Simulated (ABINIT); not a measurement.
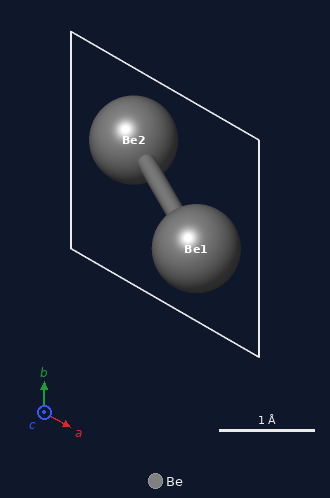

The input geometry (ball-and-stick view of the cell of the calculation, along the c axis; atoms are numbered from 1 in the order of the input). An atom can appear more than once, as a periodic image. Near neighbours in the periodic cell (some may lie outside the picture): Be has 12 Be at 2.23 to 2.29 Å.

# Positron calculation, with input and output: Be (part 1 of 2)

The run: positron calculation of Be (P6₃/mmc, 2 atoms in the cell). Method and program: Kohn-Sham DFT of a periodic cell, PBEsol, JTH PAW PBE v2.0, no spin polarisation (ABINIT 10.8.3).

The structure derives from an entry of the Crystallography Open Database.

The input
```
# Datasets
ndtset 2

# Pseudopotentials
pp_dirpath "./"
pseudos "Be.GGA_PBE-JTH.xml"

# Structure
acell 3*1.0 Angstrom
rprim
     2.2853000000     0.0000000000     0.0000000000
    -1.1426500000     1.9791278553     0.0000000000
     0.0000000000     0.0000000000     3.5842000000
ntypat 1
znucl 4
natom 2
typat 1 1
xred
            2/3            1/3            3/4
            1/3            2/3            1/4

# Plane-wave basis
ecut 16.0
pawecutdg 32.0

# Exchange and correlation
ixc -116133

# SCF cycle
nstep 80

# Output
iomode 3
prteig 0
prtebands 0
prtwf 0

# Dataset 1: electrons
kptopt1 1
ngkpt1 9 9 6
nshiftk1 1
shiftk1 0.0 0.0 0.0
nband1 8
occopt1 3
tsmear1 0.136 eV
tolvrs1 1.0e-10
prtden1 1

# Dataset 2: positron in the electrons' density
positron2 1
ixcpositron2 11
getden2 1
kptopt2 0
nkpt2 1
kpt2 0.0 0.0 0.0
nband2 1
occopt2 2
occ2 1.0
posocc2 1.0
toldfe2 1.0e-7
nline2 10
nnsclo2 2
optforces2 0
optstress2 0
prtden2 0
```

Machine: 1 thread of Intel Xeon @ 2.50GHz (Skylake/Cascade Lake), 32 GiB of memory available, shared host.

Run as:
```bash
abinit run.abi > log 2>&1
```

The program's output
```
.Version 10.8.3 of ABINIT
 DATASET    1 : space group P6_3/m m c (#194); Bravais hP (primitive hexag.)
================================================================================
 Values of the parameters that define the memory need for DATASET  1.
     intxc =       0    ionmov =       0      iscf =      17    lmnmax =       8
     lnmax =       4     mgfft =      27  mpssoang =       2    mqgrid =    3001
     natom =       2  nloc_mem =       2    nspden =       1   nspinor =       1
    nsppol =       1      nsym =      24    n1xccc =       1    ntypat =       1
    occopt =       3   xclevel =       2
       mpw =         345          nfft =        6912          nkpt =          48
 PAW method is used; the additional fine FFT grid is defined by:
   mgfftf=        36    nfftf =     20736
================================================================================
================================================================================

 DATASET    2 : space group P6_3/m m c (#194); Bravais hP (primitive hexag.)
================================================================================
 Values of the parameters that define the memory need for DATASET  2.
     intxc =       0    ionmov =       0      iscf =      17    lmnmax =       8
     lnmax =       4     mgfft =      27  mpssoang =       2    mqgrid =    3001
     natom =       2  nloc_mem =       2    nspden =       1   nspinor =       1
    nsppol =       1      nsym =      24    n1xccc =       1    ntypat =       1
    occopt =       2   xclevel =       2
       mpw =         157          nfft =        6912          nkpt =           1
 PAW method is used; the additional fine FFT grid is defined by:
   mgfftf=        36    nfftf =     20736
================================================================================
================================================================================

--------------------------------------------------------------------------------
------------- Echo of variables that govern the present computation ------------
--------------------------------------------------------------------------------
 -outvars: echo values of preprocessed input variables --------
            acell      1.8897261259E+00  1.8897261259E+00  1.8897261259E+00 Bohr
              amu      9.01218200E+00
             ecut      1.60000000E+01 Hartree
           getden1          0
           getden2          1
              ixc     -116133
      ixcpositron1          1
      ixcpositron2         11
           jdtset        1    2
           kptopt1          1
           kptopt2          0
         kptrlatt        9    0    0      0    9    0      0    0    6
          kptrlen1     3.88673200E+01
          kptrlen2     3.00000000E+01
            natom           2
            nband1          8
            nband2          1
           ndtset           2
            ngfft          16      16      27
          ngfftdg          24      24      36
             nkpt1         48
             nkpt2          1
            nline1          4
            nline2         10
           nnsclo1          0
           nnsclo2          2
            nstep          80
             nsym          24
           ntypat           1
           occopt1          3
           occopt2          2
        optforces1          2
        optforces2          0
        optstress1          1
        optstress2          0
        pawecutdg      3.20000000E+01 Hartree
         positron1          0
         positron2          1
           prtden1          1
           prtden2          0
        prtebands           0
           prteig           0
            prtwf           0
            rprim      2.2853000000E+00  0.0000000000E+00  0.0000000000E+00
                      -1.1426500000E+00  1.9791278553E+00  0.0000000000E+00
                       0.0000000000E+00  0.0000000000E+00  3.5842000000E+00
           shiftk1     0.00000000E+00  0.00000000E+00  0.00000000E+00
           shiftk2     5.00000000E-01  5.00000000E-01  5.00000000E-01
          spgroup         194
           toldfe1     0.00000000E+00 Hartree
           toldfe2     1.00000000E-07 Hartree
           tolvrs1     1.00000000E-10
           tolvrs2     0.00000000E+00
           tsmear1     4.99790782E-03 Hartree
           tsmear2     1.00000000E-02 Hartree
            typat      1  1
           useylm           1
           xangst      1.1426500000E+00  6.5970928510E-01  2.6881500000E+00
                      -3.1195630861E-18  1.3194185702E+00  8.9605000000E-01
            xcart      2.1592955578E+00  1.2466698716E+00  5.0798672854E+00
                      -5.8951198652E-18  2.4933397431E+00  1.6932890951E+00
             xred      6.6666666667E-01  3.3333333333E-01  7.5000000000E-01
                       3.3333333333E-01  6.6666666667E-01  2.5000000000E-01
            znucl        4.00000

================================================================================

 chkinp: Checking input parameters for consistency, jdtset=   1.

 chkinp: Checking input parameters for consistency, jdtset=   2.

================================================================================
== DATASET  1 ==================================================================

--- !DatasetInfo
iteration_state: {dtset: 1, }
dimensions: {natom: 2, nkpt: 48, mband: 8, nsppol: 1, nspinor: 1, nspden: 1, mpw: 345, }
cutoff_energies: {ecut:  16.0, pawecutdg:  32.0, }
electrons: {nelect:   8.00000000E+00, charge:   0.00000000E+00, occopt:   3.00000000E+00, tsmear:   4.99790782E-03, }
meta: {optdriver: 0, ionmov: 0, optcell: 0, iscf: 17, paral_kgb: 0, }
...

 Real(R)+Recip(G) space primitive vectors, cartesian coordinates (Bohr,Bohr^-1):
 R(1)=  4.3185911  0.0000000  0.0000000  G(1)=  0.2315570  0.1336895  0.0000000
 R(2)= -2.1592956  3.7400096  0.0000000  G(2)=  0.0000000  0.2673790  0.0000000
 R(3)=  0.0000000  0.0000000  6.7731564  G(3)=  0.0000000  0.0000000  0.1476417
 Unit cell volume ucvol=  1.0939712E+02 bohr^3
 Angles (23,13,12)=  9.00000000E+01  9.00000000E+01  1.20000000E+02 degrees

 Coarse grid specifications (used for wave-functions):

 getcut: wavevector=  0.0000  0.0000  0.0000  ngfft=  16  16  27
         ecut(hartree)=     16.000   => boxcut(ratio)=   2.05756

 Fine grid specifications (used for densities):

 getcut: wavevector=  0.0000  0.0000  0.0000  ngfft=  24  24  36
         ecut(hartree)=     32.000   => boxcut(ratio)=   2.08723

--- Pseudopotential description ------------------------------------------------
- pspini: atom type   1  psp file is ./Be.GGA_PBE-JTH.xml
 Pseudopotential format is: paw10
 basis_size (lnmax)=  4 (lmn_size=  8), orbitals=   0   0   1   1
 Spheres core radius: rc_sph= 1.60727588
 Shapefunction is SIN type: shapef(r)=[sin(pi*r/rshp)/(pi*r/rshp)]**2
 Radius for shape functions =  1.40108027
 Compensation charge density is not taken into account in XC energy/potential

   6.41395374E+01                                ecore*ucvol(ha*bohr**3)
--------------------------------------------------------------------------------

================================================================================

--- !BeginCycle
iteration_state: {dtset: 1, }
solver: {iscf: 17, nstep: 80, nline: 4, wfoptalg: 10, }
tolerances: {tolvrs: 1.00E-10, }
...

     iter   Etot(hartree)      deltaE(h)  residm     nres2
 ETOT  1  -28.838711013504    -2.884E+01 2.473E+01 6.375E-02
 ETOT  2  -29.360414011850    -5.217E-01 1.569E-02 4.310E-02
 ETOT  3  -29.360072465779     3.415E-04 1.444E-03 1.651E-02
 ETOT  4  -29.359947152804     1.253E-04 2.740E-04 7.823E-05
 ETOT  5  -29.359945064419     2.088E-06 2.496E-04 2.174E-06
 ETOT  6  -29.359945072930    -8.511E-09 6.557E-05 9.386E-07
 ETOT  7  -29.359945065932     6.997E-09 2.586E-05 2.388E-08
 ETOT  8  -29.359945065562     3.702E-10 2.267E-05 2.590E-10
 ETOT  9  -29.359945065236     3.260E-10 1.358E-05 9.189E-12

 At SCF step    9       nres2   =  9.19E-12 < tolvrs=  1.00E-10 =>converged.

 Cartesian components of stress tensor (hartree/bohr^3)
  sigma(1 1)=  2.87204429E-04  sigma(3 2)=  0.00000000E+00
  sigma(2 2)=  2.87204429E-04  sigma(3 1)=  0.00000000E+00
  sigma(3 3)=  3.31847493E-04  sigma(2 1)=  0.00000000E+00

--- !ResultsGS
iteration_state: {dtset: 1, }
comment   : Summary of ground state results
lattice_vectors:
- [  4.3185911,   0.0000000,   0.0000000, ]
- [ -2.1592956,   3.7400096,   0.0000000, ]
- [  0.0000000,   0.0000000,   6.7731564, ]
lattice_lengths: [   4.31859,    4.31859,    6.77316, ]
lattice_angles: [ 90.000,  90.000, 120.000, ] # degrees, (23, 13, 12)
lattice_volume:   1.0939712E+02
convergence: {deltae:  3.260E-10, res2:  9.189E-12, residm:  1.358E-05, diffor: null, }
etotal    :  -2.93599451E+01
entropy   :   0.00000000E+00
fermie    :   2.49128124E-01
cartesian_stress_tensor: # hartree/bohr^3
- [  2.87204429E-04,   0.00000000E+00,   0.00000000E+00, ]
- [  0.00000000E+00,   2.87204429E-04,   0.00000000E+00, ]
- [  0.00000000E+00,   0.00000000E+00,   3.31847493E-04, ]
pressure_GPa:  -8.8877E+00
xred      :
- [  6.6667E-01,   3.3333E-01,   7.5000E-01, Be]
- [  3.3333E-01,   6.6667E-01,   2.5000E-01, Be]
cartesian_forces: # hartree/bohr
- [  1.24700170E-28,   7.19956765E-29,  -0.00000000E+00, ]
- [ -1.24700170E-28,  -7.19956765E-29,  -0.00000000E+00, ]
force_length_stats: {min:   1.43991353E-28, max:   1.43991353E-28, mean:   1.43991353E-28, }
...

 Integrated electronic density in atomic spheres:
 ------------------------------------------------
 Atom  Sphere_radius  Integrated_density
    1        1.60728          2.61533046
    2        1.60728          2.61533046

================================================================================

 ----iterations are completed or convergence reached----
```
